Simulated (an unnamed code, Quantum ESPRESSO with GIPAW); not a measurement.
# ¹⁷O MAS NMR of HfO₂ at two fields

HfO₂, orthorhombic, space group Pca2₁ (No. 29). GIPAW with PBEsol, as programmed for Quantum ESPRESSO, gave the shielding tensors, after the atoms had been relaxed in the given cell. The field gradients at the nuclei come from a PBEsol calculation by the unnamed code on the same atoms. ¹⁷O has spin 5/2. Drawn is its central transition under fast spinning, to second order in the quadrupolar coupling, with 0.70 ppm of broadening; dotted lines mark the isotropic shifts.

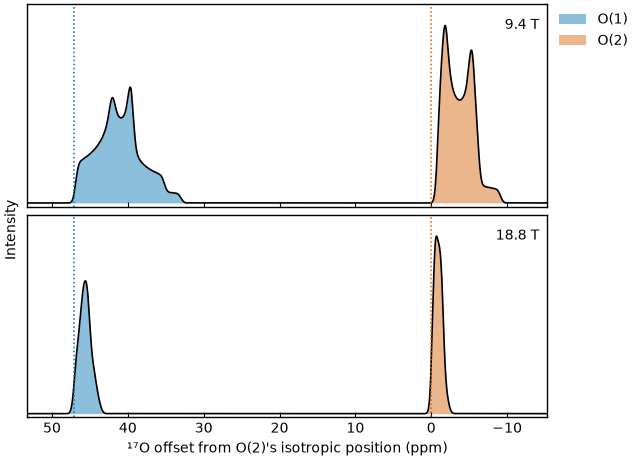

| site | neighbours | atoms in the computed cell | offset (ppm) | C_Q (MHz) | η |
| --- | --- | --- | --- | --- | --- |
| O(1) | three Hf at 2.02 to 2.13 Å | 4 | 47.1 | 1.61 | 0.63 |
| O(2) | four Hf at 2.10 to 2.27 Å | 4 | 0.0 | 1.34 | 0.19 |

Each site gives one such line: its steps and horns come from crystallites in all orientations, not from several sites. The second-order effect pulls the line to the right of its isotropic position, the centre of gravity of O(1) by 6.0 ppm at 9.4 T and by 1.5 ppm at 18.8 T. In ppm it falls with the square of the field, so the width shrinks by the same factor, 4.0.

Measured cost of this study's runs, whether or not they are used above (PBEsol, HfO2, 12 atoms, k-mesh 4×4×4), on shared hosts:

| program | run | cutoff | hardware | wall time |
| --- | --- | --- | --- | --- |
| unnamed code | SCF and fields at the nuclei | 420 eV | 4 threads of Arm Neoverse V2 | 11 s |

Each time is that of one step. Some steps read the files of earlier runs, which need not all be listed here.

[This study's Quantum ESPRESSO runs used a patched development version (8.0dev).]
